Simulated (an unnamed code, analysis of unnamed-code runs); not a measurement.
# MgO (Fm-3m): V_O (F centre), q = +1

Aim: the structure, spin and electronic states of V_O (F centre) in MgO (Fm-3m) with charge +1. The model is a cell of 128 host atoms with 1 O taken out.

Main program and level: unnamed code; plane-wave PAW DFT, PBEsol; relaxation and single points of a defect supercell at fixed charge in a uniform background.

## Step 1: Starting point

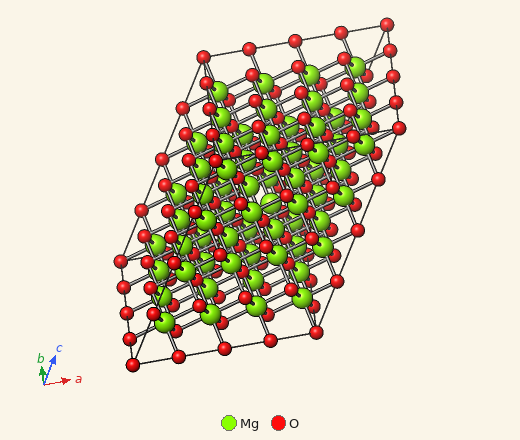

The cell as given, from a free direction (magnesium green, oxygen red). Bonds to atoms that aren't drawn are left out. Some periodic images of atoms are drawn too.

The cell holds 127 atoms: 64 Mg and 63 O. Its edges and angles: a = 11.920 Å, b = 11.920 Å, c = 11.920 Å, α = 60.0°, β = 60.0°, γ = 60.0°. It derives from MgO (space group Fm-3m). Nearest the centre at fractional (0.375, 0.625, 0.375): Mg52 at 2.11 Å, Mg82 at 2.11 Å, Mg90 at 2.11 Å, Mg84 at 2.11 Å, Mg58 at 2.11 Å, Mg60 at 2.11 Å, O46 at 2.98 Å, O22 at 2.98 Å. The cell carries charge +1.

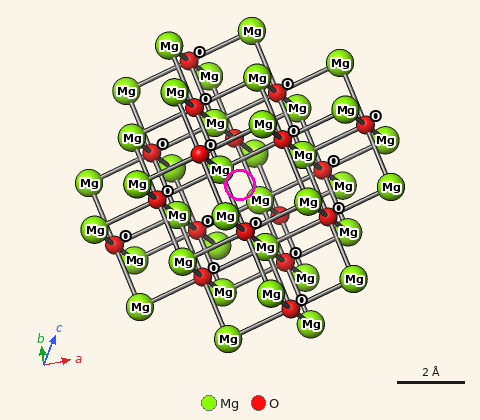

The atoms within 5 Å of the centre. A ring marks the centre wherever it is empty.

Screening for the image-charge correction: ε∞ = 3.25, ε0 = 10.37, from a response run on this crystal (DFPT, PBEsol) at that run's own cell.

The cell's shortest repeat is 11.9 Å.

The total moment is held at 1 μB.

## Step 2: Geometry, PBEsol

Random displacements of about 0.05 Å break the site symmetry at the start, so that the relaxation can reach a distorted minimum if there is one. Forces are taken at the zone centre alone. The cell holds 1 electron fewer than the neutral one, with a uniform background that keeps it neutral on the whole. The electron count is odd, so at least one spin is unpaired; this run locks the moment at 1 μB.

Input file qp1_M1.relax_smeared/input.yaml:

```yaml
crystal:
  lattice:
    - [0.0, 2.1072019, 2.1072019]
    - [2.1072019, 0.0, 2.1072019]
    - [2.1072019, 2.1072019, 0.0]
  atoms:
    - { symbol: Mg, position: [0.0, 0.0, 0.0] }
    - { symbol: O, position: [0.5, 0.5, 0.5] }
  supercell: [4, 4, 4]
  defects: [{ vacancy: 51 }]
total_charge: 1
basis:
  ecutwfc: 420
  xc_grid: 2
hamiltonian:
  xc: pbesol
kpoints:
  mp_grid: { grid: [1, 1, 1] }
magnetization:
  spin_polarized: true
  initial_magnetization: 1
  spin_locking: { lock_magnetization: hard }
scf:
  occupations: { method: fermi_dirac, width: 0.01 }
  max_iter: 80
output:
  forces: true
  charged_corrections: { epsilon: 3.25, static_epsilon: 10.37 }
relax:
  f_tol: 0.01
  max_steps: 80
  random_displacement: { amplitude: 0.05, seed: 7 }
checkpoint:
  write: "../qp1_M1.relax_smeared.run"
  compress: false
  write_wavefunctions: true
  write_every: 100000
```

Started as:

```
dft run input.yaml --threads 4 --pin off --max-ram 18841MiB --backend cpu --events-out ev --progress --plain --runs-dir out
```

Numbers of over 12 decimals in the logs are rounded to 6 here.

The program printed:

```text
[... repeated set-up lines and file paths are left out, and long positions are rounded to six places ...]
Engine: dft, aarch64-unknown-linux-gnu
Pseudopotentials: kind: paw
Pseudopotential: Mg, paw, valence charge 10, recommended cutoff 420 eV (normal), Mg.paw
Pseudopotential: O, paw, valence charge 6, recommended cutoff 420 eV (normal), O.paw
Functional definition: PBEsol
  exchange = pbesol_x
  correlation = pbesol_c
Crystal: 127 atoms, lattice volume = 1197.646 Å³
Basis set: ecut = 420 eV, 23409 PW (Γ), exchange–correlation on 160×160×160 points (8 copies of the dense FFT grid, shifted against one another)
Bands: 636, of which v1, the nominal top of the filled ones, is band 509 counted from 1 (508 counted from 0)
Symmetry: 1 space group operations
k-points: 1
Non-local potential: Mg, projectors of the file, l = 0: 3, l = 1: 2, l = 2: 1
Non-local potential: O, projectors of the file, l = 0: 2, l = 1: 2, l = 2: 1
PAW form: soft (Blöchl's): semilocal exchange-correlation on the pseudo side does not see the compensation charge
PAW frozen core: Mg, regenerated for the run's functional, and the local potential with it (the file was generated under x = pbe(κ = 0.804, μ = 0.219515), c = pbe(β = 0.066725))
PAW frozen core: O, regenerated for the run's functional, and the local potential with it (the file was generated under x = pbe(κ = 0.804, μ = 0.219515), c = pbe(β = 0.066725))
PAW one-centre angular grid: Mg, 110 points (default); XC on 64 Gauss nodes
PAW one-centre angular grid: O, 110 points (default); XC on 64 Gauss nodes
Initial density: superposition of atomic densities (chi_scale 0.1, normalization cell, long waves kept (reshape's long-wave potential 0.38 eV rms))
Starting moments: Σ|m| = 1 μB on 127 of 127 sites
Initial wavefunctions: pseudopotential atomic-orbital guess
Functional: x = pbesol(κ = 0.804, μ = 0.123457), c = pbesol(β = 0.046)
SCF iter   1: F=—  HF=-157902.533568 eV  |F-HF|=—  |Δ(HF+E_count)|=         —  Δρ=3.78e-2 (↑3.63e-2 ↓3.78e-2)  dr2=3.36e1  dr2_m=7.05e-2  M=1.000 μB ∫|m|=1.047 μB  β_m=0.30  ethr=3.10e-3  ⟨swp⟩=6.0  Hψ=5456  notcnv=0  defer=83
preconditioner: auto → Resta (q_TF=auto, 2.655 Å⁻¹)  ε∞=3.5  [insulator: Δε(μ)=0.456 eV  Ē_g=15.380 eV  σ=0.010 eV  W_gap=1.00  n_scr=338 (ndim 8)  ℏωp=24.1 eV  f_vac=0.000  D(μ)=0.00/eV (n_scr^D=0)  ε∞_Penn≈3.5]
spin=Collinear: Resta preconditioning applied to the charge; magnetization (m = ρ↑ − ρ↓) channel mixes plain (no charge-response kernel on spin).
SCF iter   2: F=—  HF=-157898.557483 eV  |F-HF|=—  |Δ(HF+E_count)|=    3.98e0  Δρ=2.60e-2 (↑2.50e-2 ↓2.60e-2)  dr2=1.71e1  dr2_m=3.94e-2  M=1.000 μB ∫|m|=1.045 μB  β_m=0.62  ethr=3.10e-3  ⟨swp⟩=2.0  Hψ=1473  notcnv=0  defer=246
SCF iter   3: F=—  HF=-157897.666131 eV  |F-HF|=—  |Δ(HF+E_count)|=   8.91e-1  Δρ=4.68e-3 (↑4.67e-3 ↓4.68e-3)  dr2=6.30e-1  dr2_m=7.93e-4  M=1.000 μB ∫|m|=1.053 μB  β_m=0.68  ethr=1.69e-3  ⟨swp⟩=2.5  Hψ=1927  notcnv=0  defer=246
SCF iter   4: F=—  HF=-157897.780555 eV  |F-HF|=—  |Δ(HF+E_count)|=   1.14e-1  Δρ=1.55e-3 (↑1.47e-3 ↓1.55e-3)  dr2=9.37e-2  dr2_m=7.72e-5  M=1.000 μB ∫|m|=1.054 μB  β_m=0.67  ethr=6.19e-5  ⟨swp⟩=2.0  Hψ=1791  notcnv=0  defer=246
SCF iter   5: F=—  HF=-157897.780039 eV  |F-HF|=—  |Δ(HF+E_count)|=   5.16e-4  Δρ=4.26e-4 (↑4.24e-4 ↓4.26e-4)  dr2=4.85e-3  dr2_m=1.49e-5  M=1.000 μB ∫|m|=1.054 μB  β_m=0.79  ethr=9.22e-6  ⟨swp⟩=2.5  Hψ=1535  notcnv=0  defer=246
SCF iter   6: F=—  HF=-157897.783644 eV  |F-HF|=—  |Δ(HF+E_count)|=   3.60e-3  Δρ=2.29e-4 (↑2.26e-4 ↓2.29e-4)  dr2=1.69e-3  dr2_m=7.03e-7  M=1.000 μB ∫|m|=1.053 μB  β_m=0.69  ethr=4.77e-7  ⟨swp⟩=2.0  Hψ=1540  notcnv=0  defer=246
SCF iter   7: F=—  HF=-157897.784757 eV  |F-HF|=—  |Δ(HF+E_count)|=   1.11e-3  Δρ=2.89e-5 (↑2.86e-5 ↓2.89e-5)  dr2=2.28e-5  dr2_m=5.00e-8  M=1.000 μB ∫|m|=1.053 μB  β_m=0.80  ethr=1.66e-7  ⟨swp⟩=2.0  Hψ=1532  notcnv=0  defer=246
SCF iter   8: F=—  HF=-157897.784781 eV  |F-HF|=—  |Δ(HF+E_count)|=   2.36e-5  Δρ=1.10e-5 (↑1.08e-5 ↓1.10e-5)  dr2=3.52e-6  dr2_m=5.74e-9  M=1.000 μB ∫|m|=1.053 μB  β_m=0.83  ethr=2.46e-10  ⟨swp⟩=3.5  Hψ=3315  notcnv=0
SCF iter   9: F=-157897.784782 eV  HF=-157897.784783 eV  |F-HF|=1.22e-6  |Δ(HF+E_count)|=   1.78e-6  Δρ=6.92e-6 (↑6.70e-6 ↓6.92e-6)  dr2=1.65e-6  dr2_m=1.02e-9  M=1.000 μB ∫|m|=1.053 μB  ethr=2.46e-10  ⟨swp⟩=3.0  Hψ=2802  notcnv=0
SCF 1 converged in 9 iterations: F = -157897.784782 eV  dr2 = 1.65e-6
  greatest PAW one-centre occupation: 1.000 electrons in one spin orbital (limit 2), on the Mg atom at site 99 (counted from 0), in its partial waves of l = 0
relax step   1: F+E_penalty+E_count = -157897.78478154 eV  Δ(F+E_penalty+E_count) = +0.000e0 eV  max|allowed force component| = 2.440e0 eV/Å  Δτ_max = 0.0000 Å  (9 SCF iters, dr2 threshold 2.50e-6 eV, accepted)
[... the SCF cycles and remarks between the steps are left out from here to the last step ...]
relax step   2: F+E_penalty+E_count = -157899.90473314 eV  Δ(F+E_penalty+E_count) = -2.120e0 eV  max|allowed force component| = 6.841e-1 eV/Å  Δτ_max = 0.1467 Å  (6 SCF iters, dr2 threshold 1.00e-4 eV, accepted)
relax step   3: F+E_penalty+E_count = -157900.66363150 eV  Δ(F+E_penalty+E_count) = -7.589e-1 eV  max|allowed force component| = 5.173e-2 eV/Å  Δτ_max = 0.0627 Å  (6 SCF iters, dr2 threshold 2.93e-5 eV, accepted)
relax step   4: F+E_penalty+E_count = -157900.66601792 eV  Δ(F+E_penalty+E_count) = -2.386e-3 eV  max|allowed force component| = 5.924e-3 eV/Å  Δτ_max = 0.0065 Å  (5 SCF iters, dr2 threshold 1.67e-7 eV, accepted)
iter 1 solved again at ethr=1.11e-11 eV; its pass at ethr=3.10e-3 eV (dr2=1.12e-7 eV) is discarded
SCF iter   1: F=—  HF=-157900.666018 eV  |F-HF|=—  |Δ(HF+E_count)|=         —  Δρ=1.80e-6 (↑1.63e-6 ↓1.80e-6)  dr2=1.11e-7  dr2_m=7.28e-10  M=1.000 μB ∫|m|=1.046 μB  β_m=0.30  ethr=1.11e-11  ⟨swp⟩=1.0  Hψ=3532  notcnv=0  defer=242
SCF iter   2: F=-157900.666018 eV  HF=-157900.666018 eV  |F-HF|=9.37e-9  |Δ(HF+E_count)|=   1.55e-8  Δρ=1.02e-6 (↑9.08e-7 ↓1.02e-6)  dr2=4.02e-8  dr2_m=4.82e-10  M=1.000 μB ∫|m|=1.046 μB  ethr=9.83e-12  ⟨swp⟩=2.0  Hψ=3199  notcnv=0
SCF 5 converged in 2 iterations: F = -157900.666018 eV  dr2 = 4.02e-8
relax step   5: F+E_penalty+E_count = -157900.66601795 eV  Δ(F+E_penalty+E_count) = -3.539e-8 eV  max|allowed force component| = 5.930e-3 eV/Å  Δτ_max = 0.0000 Å  (2 SCF iters, accepted)
NSCF: frozen V_eff on 1 k-points
the band table was solved once a step of the walk had ended and its energy, with any forces and stress, was formed, with the checks that follow a solve (4587 applications of the Hamiltonian). They found nothing against the state; [...]
SCF converged after 2 iterations
Magnetization: 1.0000 μB (509.0000 up, 508.0000 down)
Absolute magnetization: 1.0450 μB (∫|ρ↑−ρ↓|, with the PAW one-centre terms)
Spin contamination: 0.0022 ħ² per cell (⟨S²⟩ above its minimum at these occupations)
Per-site moments (μB) at R_I (Å): [(3.75002103368689e-5, 0.864526), (0.000256659, 0.867540), (0.000430997, 0.863843), [... 124 left out ...]
Free energy (F): -157900.666018 eV
Harris-Foulkes:  -157900.666018 eV  (|F-HF|=9.37e-9)
Internal energy: -157900.666018 eV  (E = F + TS)
E sigma→0 (E₀):  -157900.666018 eV
Fermi energy:    10.415732 (↑ 11.276134, ↓ 9.506273) eV
--- Per-component energies (eV) ---
  E_band       = -18778.175025
  E_kinetic    = 16129.829625
  E_local      = -103150.192329  (includes V_loc(G=0)·N_el)
  E_nonlocal   = 9150.318376
  E_hartree    = 35720.185239
  E_xc         = -6566.138742
  E_vxc        = -8460.599728  (∫ρ·V_xc dr)
  E_paw        = -27566.169150  (= ΣΔE_a)
  E_vpaw       = -3888.073476  (= ΣTr[D̂ρ^β])
  E_aug_tail   = 0.158381  (compensation charges beyond the density's cutoff)
  E_ewald      = -81624.647743
  E_core_change = 5.990323  (= ΣΔE_core)
  E_smearing   = -0.000000  (= −TS)
  E_closure    = -0.000000  (closes the sum)
  E_deformation_potential = 18.238922  (in the stress; not in F)
  Σ components = -157900.666018   (vs F -157900.666018, Δ=0.00e0)
--- Forces (eV/Å), atoms counted from 1 ---
  atom   1  Mg    -0.00033437    -0.00326490    -0.00044492
  atom   2  O     -0.00027865     0.00134732     0.00023469
  [... 49 atoms left out ...]
  atom  52  Mg     0.00023619    -0.00008034     0.00374698
  atom  53  O     -0.00329514    -0.00335830    -0.00022545
  [... 4 atoms left out ...]
  atom  58  Mg     0.00086787     0.00458240    -0.00037471
  atom  59  O     -0.00307579     0.00002498    -0.00303030
  atom  60  Mg    -0.00347624    -0.00011096     0.00009504
  [... 14 atoms left out ...]
  atom  75  O      0.00247624    -0.00260949     0.00027107
  [... 6 atoms left out ...]
  atom  82  Mg     0.00593029     0.00026665    -0.00000941
  atom  83  O     -0.00023566    -0.00281710    -0.00286814
  atom  84  Mg     0.00029415    -0.00579473    -0.00022105
  [... 5 atoms left out ...]
  atom  90  Mg     0.00037730     0.00040041    -0.00556133
  [... 37 atoms left out ...]
  max |Σ_I F_I| component: 2.21e-4 eV/Å
--- Charged-cell corrections in eV (Makov–Payne, q = +1.000 e, ε = 10.370) ---
  F (periodic)     = -157900.666018  (uncorrected; the corrections below are reported, never added to it)
  E_corr1          = +0.188831  (monopole, q²α_M/2εL)
  F Makov-Payne    = -157900.477187  (F + E_corr1; no measured alignment; for a localised charge, not one spread in a band: unchecked)
  no potential alignment in this run, which stands beside a crystal: run the host's input off dft write-host-input, and read the two finished runs by dft place-levels (neither reads a slab, a wire or a sheet, whose cell leaves a vacuum)
--- Band table (eV) ---
  k-point 0 ↑: bands = ["-64.1782", "-64.1768", "-64.1767", "-64.1766", [... 628 left out ...] "20.3120", "20.3873", "20.3874", "20.3874"]
  k-point 0 ↓: bands = ["-64.1695", "-64.1681", "-64.1680", "-64.1678", [... 628 left out ...] "20.3203", "20.3959", "20.4069", "20.4069"]
--- Relaxed structure (5 steps of the walk, 5 accepted, 0 SCFs on fresh bases) ---
  F+E_penalty+E_count = -157900.66601795 eV   max|allowed force component| = 5.930e-3 eV/Å
  atoms:
    - { symbol: Mg, position: [-0.000445, 0.000513, -0.000368] }
    - { symbol: O, position: [0.125095, 0.124591, 0.125184] }
    [... 49 atoms left out ...]
    - { symbol: Mg, position: [0.243638, 0.493810, 0.506323] }
    - { symbol: O, position: [0.374943, 0.625118, 0.622585] }
    [... 4 atoms left out ...]
    - { symbol: Mg, position: [0.243633, 0.756430, 0.243699] }
    - { symbol: O, position: [0.374942, 0.872684, 0.375016] }
    - { symbol: Mg, position: [0.243637, 0.756424, 0.506325] }
    [... 14 atoms left out ...]
    - { symbol: O, position: [0.622493, 0.377563, 0.375021] }
    [... 6 atoms left out ...]
    - { symbol: Mg, position: [0.506256, 0.493803, 0.243698] }
    - { symbol: O, position: [0.622501, 0.625124, 0.375018] }
    - { symbol: Mg, position: [0.506263, 0.493800, 0.506336] }
    [... 5 atoms left out ...]
    - { symbol: Mg, position: [0.506259, 0.756442, 0.243695] }
    [... 37 atoms left out ...]
```

It took 2.9 min on 4 threads of Arm Neoverse V1, shared host; peak memory 4.5 GiB; 11 min of CPU time.

Relaxation path:

| step | energy less that of the first step (eV) | largest force component (eV/Å) |
| --- | --- | --- |
| 1 | 0.0000 | 2.4400 |
| 2 | -2.1200 | 0.6841 |
| 3 | -2.8789 | 0.0517 |
| 4 | -2.8812 | 0.0059 |
| 5 | -2.8812 | 0.0059 |

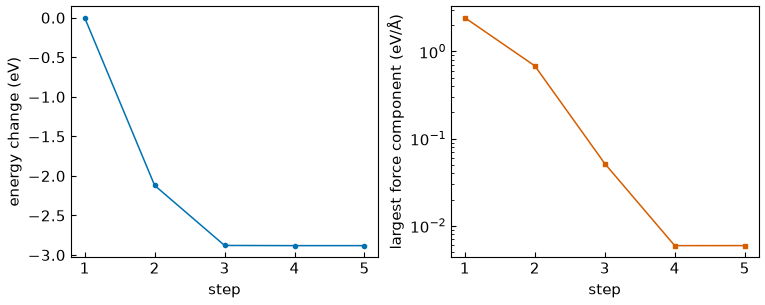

Energy and largest force along the relaxation.

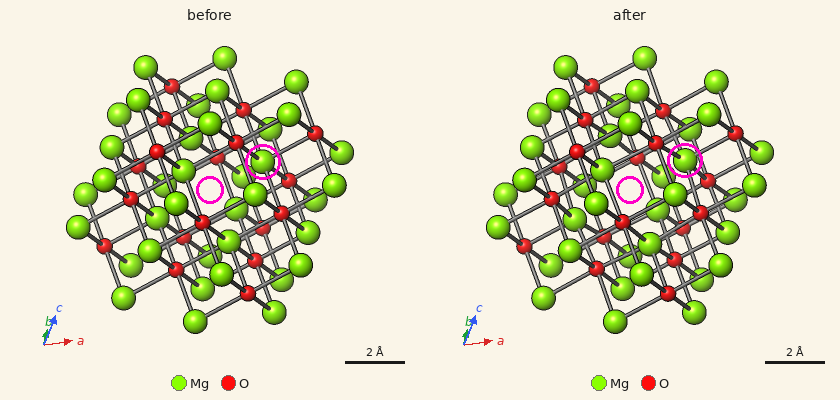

Before and after: the atoms that start within 5 Å of the centre. Mg84, which moves most, is ringed if it is among them. A ring with no atom in it marks the empty centre.

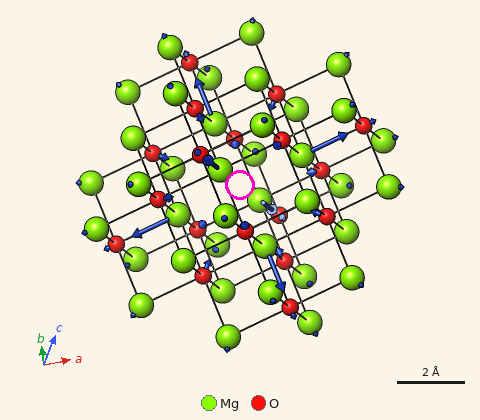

Displacements in the relaxation from the typed sites near the centre, exaggerated; the longest in the cell stands for 0.11 Å. A ring marks the centre wherever it is empty.

The atoms that moved most (Å, from the sites as typed, ahead of the random displacement):

| atom | dx | dy | dz | length |
| --- | --- | --- | --- | --- |
| Mg84 | 0.000 | 0.107 | 0.000 | 0.107 |
| Mg90 | 0.000 | 0.000 | 0.107 | 0.107 |
| Mg82 | -0.107 | 0.000 | 0.000 | 0.107 |
| Mg58 | 0.000 | -0.106 | 0.000 | 0.106 |
| Mg52 | 0.000 | 0.000 | -0.106 | 0.106 |
| Mg60 | 0.106 | 0.000 | 0.000 | 0.106 |
| O75 | 0.021 | -0.021 | 0.000 | 0.029 |
| O57 | 0.000 | 0.021 | -0.021 | 0.029 |

The largest force component ends at 0.0059 eV/Å, within the tolerance of 0.01 eV/Å. The energy fell by 2.88 eV, counted from the randomly displaced start.

Neighbours of the ideal centre at the end:

| atom | distance (Å) |
| --- | --- |
| Mg82 | 2.213 |
| Mg52 | 2.213 |
| Mg84 | 2.213 |
| Mg58 | 2.214 |
| Mg90 | 2.214 |
| Mg60 | 2.215 |
| O75 | 2.950 |
| O44 | 2.950 |
| O50 | 2.950 |
| O81 | 2.950 |
| O46 | 2.950 |
| O20 | 2.951 |
| O83 | 2.951 |
| O57 | 2.952 |
| O22 | 2.952 |
| O53 | 2.952 |

[end of part 1 of 2]

[Logs are printed without paths, hosts, clocks, repeated set-up lines and the standing remarks that a program may print on its own settings, such as how far it seeks lower states.]

[Hosts, paths, dates, database ids (printed as entryN), source tags and the programs' standing remarks are cut or masked in the printed files.]

[A defect's name tells the site on which it was built; relaxed atoms can leave that site.]

[For some hosts the program warned that the k-mesh of the response run may be too coarse for force constants and the static dielectric constant; such warnings are not shown here.]
